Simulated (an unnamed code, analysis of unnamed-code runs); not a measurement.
**The complex SiV (split vacancy) in C (Fd-3m) at charge 0**

Wanted: the geometry of SiV (split vacancy) at charge 0 in C (Fd-3m), and the states that it brings. We take a cell of 64 host atoms with 2 C taken out and 1 Si put in.

Program: the unnamed code. Level of theory: plane-wave PAW DFT, HSE06; relaxation and single points of a defect supercell. Results are calculated unless marked as measured.

In doubt: a hybrid run on one k-point, which bears on gaps, levels and energies.

### Step 1. The starting structure

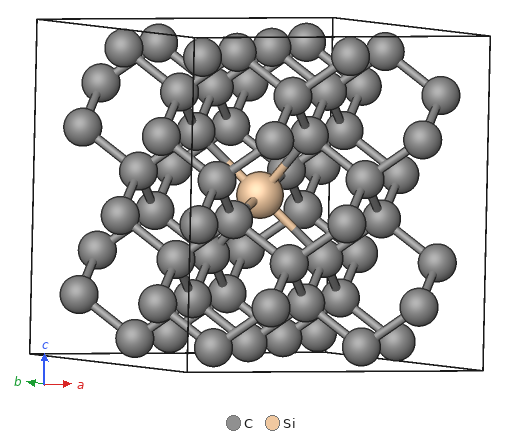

Start, viewed slightly off an axis; carbon grey, silicon light orange. Bonds to atoms that aren't drawn are left out.

The cell holds 63 atoms: 62 C and 1 Si. Cell: a = 7.143 Å, b = 7.143 Å, c = 7.143 Å, α = 90.0°, β = 90.0°, γ = 90.0°. It derives from C (space group Fd-3m). Nearest the centre at fractional (0.438, 0.438, 0.562): Si63 at 0.00 Å, C22 at 1.95 Å, C37 at 1.95 Å, C59 at 1.95 Å, C12 at 1.95 Å, C41 at 1.95 Å, C26 at 1.95 Å, C7 at 2.64 Å.

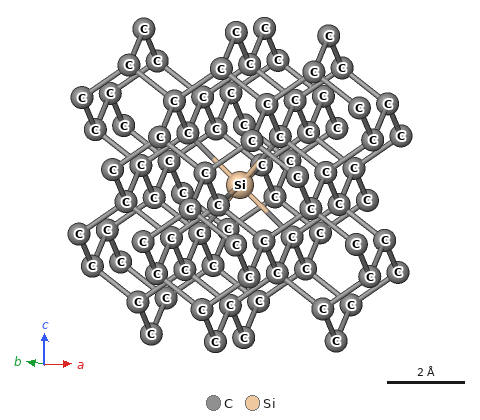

The atoms within 5 Å of the centre.

Coordinates:

```xyz
63
Lattice="7.1431 0.0000 0.0000 0.0000 7.1431 0.0000 0.0000 0.0000 7.1431" Properties=species:S:1:pos:R:3 pbc="T T T"
C     0.0000    0.0000    0.0000
C     0.0000    1.7858    1.7858
C     1.7858    0.0000    1.7858
C     1.7858    1.7858    0.0000
C     0.8929    0.8929    0.8929
C     0.8929    2.6787    2.6787
C     2.6787    0.8929    2.6787
C     2.6787    2.6787    0.8929
C     0.0000    0.0000    3.5716
C     0.0000    1.7858    5.3573
C     1.7858    0.0000    5.3573
C     1.7858    1.7858    3.5716
C     0.8929    0.8929    4.4645
C     0.8929    2.6787    6.2502
C     2.6787    0.8929    6.2502
C     0.0000    3.5716    0.0000
C     0.0000    5.3573    1.7858
C     1.7858    3.5716    1.7858
C     1.7858    5.3573    0.0000
C     0.8929    4.4645    0.8929
C     0.8929    6.2502    2.6787
C     2.6787    4.4645    2.6787
C     2.6787    6.2502    0.8929
C     0.0000    3.5716    3.5716
C     0.0000    5.3573    5.3573
C     1.7858    3.5716    5.3573
C     1.7858    5.3573    3.5716
C     0.8929    4.4645    4.4645
C     0.8929    6.2502    6.2502
C     2.6787    4.4645    6.2502
C     2.6787    6.2502    4.4645
C     3.5716    0.0000    0.0000
C     3.5716    1.7858    1.7858
C     5.3573    0.0000    1.7858
C     5.3573    1.7858    0.0000
C     4.4645    0.8929    0.8929
C     4.4645    2.6787    2.6787
C     6.2502    0.8929    2.6787
C     6.2502    2.6787    0.8929
C     3.5716    0.0000    3.5716
C     3.5716    1.7858    5.3573
C     5.3573    0.0000    5.3573
C     5.3573    1.7858    3.5716
C     4.4645    0.8929    4.4645
C     4.4645    2.6787    6.2502
C     6.2502    0.8929    6.2502
C     6.2502    2.6787    4.4645
C     3.5716    3.5716    0.0000
C     3.5716    5.3573    1.7858
C     5.3573    3.5716    1.7858
C     5.3573    5.3573    0.0000
C     4.4645    4.4645    0.8929
C     4.4645    6.2502    2.6787
C     6.2502    4.4645    2.6787
C     6.2502    6.2502    0.8929
C     3.5716    5.3573    5.3573
C     5.3573    3.5716    5.3573
C     5.3573    5.3573    3.5716
C     4.4645    4.4645    4.4645
C     4.4645    6.2502    6.2502
C     6.2502    4.4645    6.2502
C     6.2502    6.2502    4.4645
Si    3.1251    3.1251    4.0180
```

Known beforehand: the electronic dielectric constant, 5.85, and the static one, 5.85, from a response run on this crystal (DFPT, PBE) at that run's own cell.

The cell's shortest repeat is 7.1 Å.

Spin is on, and the cell's moment is fixed at 2 μB.

### Step 2. Geometry, HSE06

Each atom starts 0.05 Å or so off its site in a random direction: a symmetric start keeps its symmetry, and would miss off-centre moves and Jahn–Teller distortions. Forces are taken at the zone centre alone. The moment is locked at 2 μB to get this spin state; other moments, where tried, are runs of their own.

Input file q0_M2.relax_smeared/input.yaml:

```yaml
crystal:
  lattice:
    - [3.57156236, 0.0, 0.0]
    - [0.0, 3.57156236, 0.0]
    - [0.0, 0.0, 3.57156236]
  atoms:
    - { symbol: C, position: [0.0, 0.0, 0.0] }
    - { symbol: C, position: [0.0, 0.5, 0.5] }
    - { symbol: C, position: [0.5, 0.0, 0.5] }
    - { symbol: C, position: [0.5, 0.5, 0.0] }
    - { symbol: C, position: [0.25, 0.25, 0.25] }
    - { symbol: C, position: [0.25, 0.75, 0.75] }
    - { symbol: C, position: [0.75, 0.25, 0.75] }
    - { symbol: C, position: [0.75, 0.75, 0.25] }
  supercell: [2, 2, 2]
  defects:
    - { vacancy: 56 }
    - { vacancy: 15 }
    - { interstitial: { symbol: Si, position: [0.4375, 0.4375, 0.5625] } }
basis:
  ecutwfc: 420
  xc_grid: 2
hamiltonian:
  xc: hse06
kpoints:
  mp_grid: { grid: [1, 1, 1] }
magnetization:
  spin_polarized: true
  initial_magnetization: 2
  spin_locking: { lock_magnetization: hard }
scf:
  occupations: { method: fermi_dirac, width: 0.01 }
  max_iter: 100
output:
  forces: true
  charged_corrections:
    epsilon: 5.85
    static_epsilon: 5.85
    defect_position: [0.4375, 0.4375, 0.5625]
relax:
  f_tol: 0.01
  max_steps: 80
  random_displacement: { amplitude: 0.05, seed: 7 }
checkpoint:
  write: "../q0_M2.relax_smeared.run"
  compress: false
  write_wavefunctions: true
  write_every: 100000
```

The run is started by

```
$ dft run input.yaml --threads 4 --pin off --max-ram 11304MiB --backend cpu --events-out ev --progress --plain --runs-dir out
```

Numbers of over 12 decimals in the logs are rounded to 6 here.

Log:

```text
[... repeated set-up lines and file paths are left out, and long positions are rounded to six places ...]
exact exchange: scf.exx.singularity resolves to wigner_seitz, which cuts the screened interaction at the faces of the exchange supercell's Wigner-Seitz cell, so that each pair interacts once, at the shortest of its separations (the periodic images that this [...]
Engine: dft, aarch64-unknown-linux-gnu
Pseudopotentials: kind: paw
Pseudopotential: C, paw, valence charge 4, recommended cutoff 420 eV (normal), C.paw
Pseudopotential: Si, paw, valence charge 4, recommended cutoff 420 eV (normal), Si.paw
Functional definition: HSE06
  parameter a = 0.25
  parameter omega = 0.11/bohr
  exchange = pbe_x - a*pbe_x_sr(omega) + a*exact_x_sr(omega)
  correlation = pbe_c
Crystal: 63 atoms, lattice volume = 364.472 Å³
Basis set: ecut = 420 eV, 7123 PW (Γ), exchange–correlation on 96×96×96 points (8 copies of the dense FFT grid, shifted against one another)
Bands: 190, of which v1, the nominal top of the filled ones, is band 126 counted from 1 (125 counted from 0)
Symmetry: 1 space group operations
k-points: 1
Non-local potential: C, projectors of the file, l = 0: 2, l = 1: 2, l = 2: 1
Non-local potential: Si, projectors of the file, l = 0: 2, l = 1: 2, l = 2: 2
PAW form: soft (Blöchl's): semilocal exchange-correlation on the pseudo side does not see the compensation charge
PAW frozen core: C, regenerated for the run's functional, and the local potential with it (the file was generated under x = pbe(κ = 0.804, μ = 0.219515), c = pbe(β = 0.066725))
PAW frozen core: Si, regenerated for the run's functional, and the local potential with it (the file was generated under x = pbe(κ = 0.804, μ = 0.219515), c = pbe(β = 0.066725))
PAW one-centre angular grid: C, 110 points (default); XC on 64 Gauss nodes
PAW one-centre angular grid: Si, 110 points (default); XC on 64 Gauss nodes
Initial density: superposition of atomic densities (chi_scale 0.1, normalization cell, long waves kept (reshape's long-wave potential 0.15 eV rms))
Starting moments: Σ|m| = 2 μB on 63 of 63 sites
Initial wavefunctions: pseudopotential atomic-orbital guess
Functional: x = pbe(κ = 0.804, μ = 0.219515), c = pbe(β = 0.066725), warm-up for x = pbe(κ = 0.804, μ = 0.219515) + 0.25 (exact − pbe) at short range (hse, ω = 0.207870 Å⁻¹), c = pbe(β = 0.066725); [...]
iter 1 solved again at ethr=2.18e-2 eV; its pass at ethr=1.00e-1 eV (dr2=5.50e1 eV) is discarded
SCF iter   1: F=—  HF=-16187.784929 eV  |F-HF|=—  |Δ(HF+E_count)|=         —  Δρ=7.24e-2 (↑7.24e-2 ↓6.87e-2)  dr2=5.50e1  dr2_m=9.76e-2  M=2.000 μB ∫|m|=2.001 μB  β_m=0.30  ethr=2.18e-2  ⟨swp⟩=3.0  Hψ=2146  notcnv=0
preconditioner: auto → none  [insulator: Δε(μ)=0.788 eV  Ē_g=16.873 eV  σ=0.010 eV  W_gap=1.00  n_scr=92 (ndim 8)  ℏωp=30.9 eV  f_vac=0.000  D(μ)=0.00/eV (n_scr^D=0)]
SCF iter   2: F=—  HF=-16175.962597 eV  |F-HF|=—  |Δ(HF+E_count)|=    1.18e1  Δρ=4.56e-2 (↑4.56e-2 ↓4.44e-2)  dr2=2.01e1  dr2_m=1.32e-1  M=2.000 μB ∫|m|=2.010 μB  β_m=0.49  ethr=2.18e-2  ⟨swp⟩=5.0  Hψ=823  notcnv=0  defer=2
SCF iter   3: F=—  HF=-16174.159882 eV  |F-HF|=—  |Δ(HF+E_count)|=    1.80e0  Δρ=1.95e-2 (↑1.68e-2 ↓1.95e-2)  dr2=1.81e1  dr2_m=2.94e-2  M=2.000 μB ∫|m|=2.059 μB  β_m=0.38  ethr=7.96e-3  ⟨swp⟩=7.0  Hψ=1155  notcnv=0
iter 4 solved again at ethr=6.63e-5 eV; its pass at ethr=7.18e-3 eV (dr2=1.67e-1 eV) is discarded
SCF iter   4: F=—  HF=-16170.783451 eV  |F-HF|=—  |Δ(HF+E_count)|=    3.38e0  Δρ=4.83e-3 (↑4.47e-3 ↓4.83e-3)  dr2=1.74e-1  dr2_m=7.11e-3  M=2.000 μB ∫|m|=2.070 μB  β_m=0.44  ethr=6.63e-5  ⟨swp⟩=6.0  Hψ=2039  notcnv=0
SCF iter   5: F=—  HF=-16170.808952 eV  |F-HF|=—  |Δ(HF+E_count)|=   2.55e-2  Δρ=2.13e-3 (↑1.91e-3 ↓2.13e-3)  dr2=3.10e-2  dr2_m=1.92e-3  M=2.000 μB ∫|m|=2.087 μB  β_m=0.45  ethr=6.63e-5  ⟨swp⟩=7.0  Hψ=1119  notcnv=0
SCF iter   6: F=—  HF=-16170.815529 eV  |F-HF|=—  |Δ(HF+E_count)|=   6.58e-3  Δρ=7.88e-4 (↑7.15e-4 ↓7.88e-4)  dr2=8.01e-3  dr2_m=5.28e-4  M=2.000 μB ∫|m|=2.101 μB  β_m=0.44  ethr=1.23e-5  ⟨swp⟩=7.0  Hψ=1133  notcnv=0  defer=1
SCF iter   7: F=—  HF=-16170.816026 eV  |F-HF|=—  |Δ(HF+E_count)|=   4.97e-4  Δρ=4.05e-4 (↑3.52e-4 ↓4.05e-4)  dr2=3.26e-3  dr2_m=2.13e-4  M=2.000 μB ∫|m|=2.108 μB  β_m=0.37  ethr=3.18e-6  ⟨swp⟩=6.0  Hψ=1092  notcnv=0
SCF iter   8: F=—  HF=-16170.815670 eV  |F-HF|=—  |Δ(HF+E_count)|=   3.56e-4  Δρ=1.91e-4 (↑1.86e-4 ↓1.91e-4)  dr2=6.09e-5  dr2_m=1.01e-4  M=2.000 μB ∫|m|=2.111 μB  β_m=0.46  ethr=1.29e-6  ⟨swp⟩=4.0  Hψ=736  notcnv=0
SCF iter   9: F=—  HF=-16170.815791 eV  |F-HF|=—  |Δ(HF+E_count)|=   1.21e-4  Δρ=1.16e-4 (↑9.89e-5 ↓1.16e-4)  dr2=5.86e-5  dr2_m=3.31e-5  M=2.000 μB ∫|m|=2.114 μB  β_m=0.47  ethr=2.42e-8  ⟨swp⟩=4.0  Hψ=979  notcnv=0
SCF iter  10: F=—  HF=-16170.815818 eV  |F-HF|=—  |Δ(HF+E_count)|=   2.64e-5  Δρ=5.67e-5 (↑5.27e-5 ↓5.67e-5)  dr2=1.96e-5  dr2_m=8.33e-6  M=2.000 μB ∫|m|=2.116 μB  β_m=0.45  ethr=2.33e-8  ⟨swp⟩=4.0  Hψ=761  notcnv=0
SCF iter  11: F=—  HF=-16170.815824 eV  |F-HF|=—  |Δ(HF+E_count)|=   5.93e-6  Δρ=2.05e-5 (↑1.97e-5 ↓2.05e-5)  dr2=9.72e-7  dr2_m=1.12e-6  M=2.000 μB ∫|m|=2.118 μB  β_m=0.48  ethr=7.77e-9  ⟨swp⟩=4.0  Hψ=745  notcnv=0
SCF iter  12: F=—  HF=-16170.815825 eV  |F-HF|=—  |Δ(HF+E_count)|=   1.33e-6  Δρ=9.53e-6 (↑7.90e-6 ↓9.53e-6)  dr2=4.21e-7  dr2_m=1.77e-7  M=2.000 μB ∫|m|=2.118 μB  β_m=0.49  ethr=3.86e-10  ⟨swp⟩=4.0  Hψ=882  notcnv=0
SCF iter  13: F=—  HF=-16170.815825 eV  |F-HF|=—  |Δ(HF+E_count)|=   2.41e-7  Δρ=4.11e-6 (↑3.88e-6 ↓4.11e-6)  dr2=1.50e-7  dr2_m=2.76e-8  M=2.000 μB ∫|m|=2.118 μB  β_m=0.47  ethr=1.67e-10  ⟨swp⟩=4.0  Hψ=786  notcnv=0
SCF iter  14: F=-16170.815825 eV  HF=-16170.815825 eV  |F-HF|=2.33e-9  |Δ(HF+E_count)|=   3.09e-8  Δρ=2.16e-6 (↑2.16e-6 ↓2.16e-6)  dr2=2.84e-8  dr2_m=9.00e-9  M=2.000 μB ∫|m|=2.118 μB  ethr=5.96e-11  ⟨swp⟩=3.0  Hψ=716  notcnv=0
SCF 1 converged in 14 iterations: F = -16170.815825 eV  dr2 = 2.84e-8
  greatest PAW one-centre occupation: 0.657 electrons in one spin orbital (limit 2), on the C atom at site 36 (counted from 0), in its partial waves of l = 0
Initial density: handed on by an earlier stage of this run
Starting moments: Σ|m| = 2 μB on 63 of 63 sites; this step starts from the density that it was given
Initial wavefunctions: those handed on with the density
Functional: x = pbe(κ = 0.804, μ = 0.219515) + 0.25 (exact − pbe) at short range (hse, ω = 0.207870 Å⁻¹), c = pbe(β = 0.066725); HSE06 as pw.x's `hse` composes it (authors' and Libxc's form: `xc: wpbeh`)
[...]
[... the SCF cycles and remarks between the steps are left out from here to the last step ...]
relax step   2: F+E_penalty+E_count = -16179.39842144 eV  Δ(F+E_penalty+E_count) = -4.316e0 eV  max|allowed force component| = 1.963e0 eV/Å  Δτ_max = 0.1542 Å  (9 SCF iters, dr2 threshold 1.00e-4 eV, accepted)
relax step   3: F+E_penalty+E_count = -16180.25428713 eV  Δ(F+E_penalty+E_count) = -8.559e-1 eV  max|allowed force component| = 2.126e-1 eV/Å  Δτ_max = 0.0560 Å  (9 SCF iters, dr2 threshold 1.00e-4 eV, accepted)
relax step   4: F+E_penalty+E_count = -16180.26151037 eV  Δ(F+E_penalty+E_count) = -7.223e-3 eV  max|allowed force component| = 3.122e-2 eV/Å  Δτ_max = 0.0093 Å  (8 SCF iters, dr2 threshold 2.83e-6 eV, accepted)
iter 1 solved again at ethr=2.97e-7 eV; its pass at ethr=1.00e-1 eV (dr2=7.47e-4 eV) is discarded
SCF iter   1: F=—  HF=-16180.261453 eV  |F-HF|=—  |Δ(HF+E_count)|=         —  Δρ=8.53e-5 (↑8.29e-5 ↓8.53e-5)  dr2=8.99e-5  dr2_m=2.45e-6  M=2.000 μB ∫|m|=2.224 μB  β_m=0.30  ethr=2.97e-7  ⟨swp⟩=7.0  Hψ=1793  notcnv=0
SCF iter   2: F=—  HF=-16180.261805 eV  |F-HF|=—  |Δ(HF+E_count)|=   3.51e-4  Δρ=8.71e-5 (↑8.13e-5 ↓8.71e-5)  dr2=9.70e-5  dr2_m=2.65e-6  M=2.000 μB ∫|m|=2.224 μB  β_m=0.37  ethr=1.89e-8  ⟨swp⟩=5.0  Hψ=927  notcnv=0
SCF iter   3: F=—  HF=-16180.261784 eV  |F-HF|=—  |Δ(HF+E_count)|=   2.05e-5  Δρ=4.41e-5 (↑4.33e-5 ↓4.41e-5)  dr2=1.42e-5  dr2_m=1.22e-6  M=2.000 μB ∫|m|=2.224 μB  β_m=0.39  ethr=1.89e-8  ⟨swp⟩=5.0  Hψ=737  notcnv=0
SCF iter   4: F=—  HF=-16180.261781 eV  |F-HF|=—  |Δ(HF+E_count)|=   3.07e-6  Δρ=2.29e-5 (↑2.29e-5 ↓2.27e-5)  dr2=3.29e-6  dr2_m=4.98e-7  M=2.000 μB ∫|m|=2.224 μB  β_m=0.51  ethr=5.42e-9  ⟨swp⟩=5.0  Hψ=674  notcnv=0
SCF iter   5: F=—  HF=-16180.261781 eV  |F-HF|=—  |Δ(HF+E_count)|=   3.41e-7  Δρ=7.76e-6 (↑7.18e-6 ↓7.76e-6)  dr2=3.62e-7  dr2_m=8.40e-8  M=2.000 μB ∫|m|=2.224 μB  β_m=0.52  ethr=1.29e-9  ⟨swp⟩=5.0  Hψ=756  notcnv=0
SCF iter   6: F=-16180.261781 eV  HF=-16180.261781 eV  |F-HF|=1.43e-8  |Δ(HF+E_count)|=   3.56e-8  Δρ=3.49e-6 (↑3.13e-6 ↓3.49e-6)  dr2=4.48e-8  dr2_m=2.37e-8  M=2.000 μB ∫|m|=2.224 μB  ethr=1.37e-10  ⟨swp⟩=5.0  Hψ=712  notcnv=0
SCF 10 converged in 6 iterations: F = -16180.261781 eV  dr2 = 4.48e-8
  Residual-converged pass: ⟨swp⟩=2.0  Hψ=628  notcnv=0  max |occ|·‖R‖ = 5.2e-6 eV (tolerance 6.7e-6 eV)  dr2=4.58e-8  dr2_m=2.40e-8  dr2_onsite=2.02e-9  max |Δocc| = 0.0e0
hybrid outer 1: dexx = +3.730e-4 eV, tail = 2.29e-7 eV
SCF iter   1: F=—  HF=-16180.261779 eV  |F-HF|=—  |Δ(HF+E_count)|=         —  Δρ=3.83e-6 (↑3.29e-6 ↓3.83e-6)  dr2=6.65e-8  dr2_m=2.77e-8  M=2.000 μB ∫|m|=2.224 μB  β_m=0.30  ethr=4.55e-10  ⟨swp⟩=9.5  Hψ=1258  notcnv=0
SCF iter   2: F=-16180.261779 eV  HF=-16180.261779 eV  |F-HF|=5.13e-9  |Δ(HF+E_count)|=   5.75e-9  Δρ=2.62e-6 (↑2.40e-6 ↓2.62e-6)  dr2=1.15e-8  dr2_m=1.61e-8  M=2.000 μB ∫|m|=2.224 μB  ethr=2.63e-11  ⟨swp⟩=5.0  Hψ=674  notcnv=0
SCF 11 converged in 2 iterations: F = -16180.261779 eV  dr2 = 1.15e-8
  Residual-converged pass: ⟨swp⟩=2.0  Hψ=594  notcnv=0  max |occ|·‖R‖ = 4.4e-6 eV (tolerance 5.3e-6 eV)  dr2=1.14e-8  dr2_m=1.61e-8  dr2_onsite=1.17e-9  max |Δocc| = 0.0e0
hybrid outer 2: dexx = +2.695e-9 eV, tail = 5.74e-8 eV, Δε = 2.08e-5 eV (about 2.72e-5 eV left of the loop's levels), ΔF = 4.00e-4 eV/Å (tail 6.18e-4)
the filled states extend beyond the cell (their overlap across the Brillouin zone is 0.234, against 0 in a metal and nearly 1 for localised states). With one k-point a hybrid's gap, moments and forces can then be wrong. [...]
this state was not tested for a lower state beside it, because the functional holds exact exchange (a hybrid, or Hartree-Fock), whose exchange loop this test does not read (fock_operator); [...]
relax step   5: F+E_penalty+E_count = -16180.26177923 eV  Δ(F+E_penalty+E_count) = -2.689e-4 eV  max|allowed force component| = 1.809e-3 eV/Å  Δτ_max = 0.0015 Å  (8 SCF iters, accepted)
hybrid SCF converged: 2 outer / 8 inner (+0 warm-up), last move |dexx| = 2.69e-9 eV, tail = 5.74e-8 eV
Magnetization: 2.0000 μB (127.0000 up, 125.0000 down)
Absolute magnetization: 2.2299 μB (∫|ρ↑−ρ↓|, with the PAW one-centre terms)
Spin contamination: 0.0092 ħ² per cell (⟨S²⟩ above its minimum at these occupations)
Per-site moments (μB) at R_I (Å): [(0.00604772, 0.635152), (0.016229, 0.631540), (0.016228, 0.631537), [... 60 left out ...]
Free energy (F): -16180.261779 eV
Harris-Foulkes:  -16180.261779 eV  (|F-HF|=5.13e-9)
Internal energy: -16180.261779 eV  (E = F + TS)
E sigma→0 (E₀):  -16180.261779 eV
Fermi energy:    13.969116 (↑ 15.822774, ↓ 13.362591) eV
--- Per-component energies (eV) ---
  E_band       = 730.020211
  E_kinetic    = 5767.811150
  E_local      = -3951.006682  (includes V_loc(G=0)·N_el)
  E_nonlocal   = 1643.776529
  E_hartree    = 921.115415
  E_xc         = -2492.321344
  E_vxc        = -3045.352358  (∫ρ·V_xc dr)
  E_exx        = -573.170711  (= α·E_x^exact, valence–valence)
  E_paw        = -6676.193879  (= ΣΔE_a)
  E_vpaw       = -381.098062  (= ΣTr[D̂ρ^β])
  E_aug_tail   = 0.000538  (compensation charges beyond the density's cutoff)
  E_ewald      = -10819.146148
  E_core_change = -1.126648  (= ΣΔE_core)
  E_smearing   = -0.000000  (= −TS)
  E_closure    = 0.000000  (closes the sum)
  Σ components = -16180.261779   (vs F -16180.261779, Δ=1.82e-12)
--- Forces (eV/Å), atoms counted from 1 ---
  atom   1  C     -0.00044095    -0.00035399     0.00051542
  atom   2  C     -0.00034748     0.00120553    -0.00045280
  [... 4 atoms left out ...]
  atom   7  C     -0.00012671    -0.00015767    -0.00014789
  [... 4 atoms left out ...]
  atom  12  C      0.00036017    -0.00036617    -0.00005070
  [... 9 atoms left out ...]
  atom  22  C     -0.00010098     0.00063134    -0.00015965
  [... 3 atoms left out ...]
  atom  26  C     -0.00075230    -0.00043731     0.00065728
  [... 1 atom left out ...]
  atom  28  C      0.00017363    -0.00041834    -0.00012234
  [... 8 atoms left out ...]
  atom  37  C     -0.00030523     0.00039053     0.00060439
  [... 3 atoms left out ...]
  atom  41  C     -0.00091744     0.00024689    -0.00063126
  [... 1 atom left out ...]
  atom  43  C      0.00153298    -0.00063026    -0.00086724
  [... 15 atoms left out ...]
  atom  59  C      0.00031446    -0.00009010     0.00046523
  [... 3 atoms left out ...]
  atom  63  Si     0.00071282    -0.00029265    -0.00087094
  max |Σ_I F_I| component: 6.87e-5 eV/Å
--- Band table (eV) ---
  k-point 0 ↑: bands = ["-10.8488", "-8.5530", "-8.5530", "-8.4677", [... 164 left out ...] "23.9304", "24.1232", "24.1233", "24.2293"]
  k-point 0 ↓: bands = ["-10.8039", "-8.4913", "-8.4913", "-8.4298", [... 164 left out ...] "23.9708", "24.1799", "24.1800", "24.2583"]
  guard bands above this table: 18 of the run's 190 bands. The solve was not asked for them (output.publish_guard_bands: true or output.eigenvalues: true publishes all)
--- Relaxed structure (5 steps of the walk, 5 accepted, 0 SCFs on fresh bases) ---
  F+E_penalty+E_count = -16180.26177923 eV   max|allowed force component| = 1.809e-3 eV/Å
  atoms:
    - { symbol: C, position: [0.001181, -0.000280, -0.000759] }
    - { symbol: C, position: [-0.001070, 0.247798, 0.247199] }
    [... 4 atoms left out ...]
    - { symbol: C, position: [0.375020, 0.120968, 0.369736] }
    [... 4 atoms left out ...]
    - { symbol: C, position: [0.248394, 0.246940, 0.484592] }
    [... 9 atoms left out ...]
    - { symbol: C, position: [0.360360, 0.626333, 0.372631] }
    [... 3 atoms left out ...]
    - { symbol: C, position: [0.248402, 0.514374, 0.752022] }
    [... 1 atom left out ...]
    - { symbol: C, position: [0.122423, 0.629232, 0.625401] }
    [... 8 atoms left out ...]
    - { symbol: C, position: [0.627794, 0.358902, 0.372627] }
    [... 3 atoms left out ...]
    - { symbol: C, position: [0.515832, 0.246937, 0.752030] }
    [... 1 atom left out ...]
    - { symbol: C, position: [0.753760, 0.244047, 0.499257] }
    [... 15 atoms left out ...]
    - { symbol: C, position: [0.627792, 0.626337, 0.640060] }
    [... 3 atoms left out ...]
    - { symbol: Si, position: [0.438084, 0.436634, 0.562342] }
```

The job ended after 3 min (4 threads of Arm Neoverse V1, shared host; peak memory 1 GiB; 11 min of CPU time).

[end of part 1 of 2]

[Logs are printed without paths, hosts, clocks, repeated set-up lines and the standing remarks that a program may print on its own settings, such as how far it seeks lower states.]

[Hosts, paths, dates, database ids (printed as entryN), source tags and the programs' standing remarks are cut or masked in the printed files.]

[A defect's name tells the site on which it was built; relaxed atoms can leave that site.]

[For some hosts the program warned that the k-mesh of the response run may be too coarse for force constants and the static dielectric constant; such warnings are not shown here.]
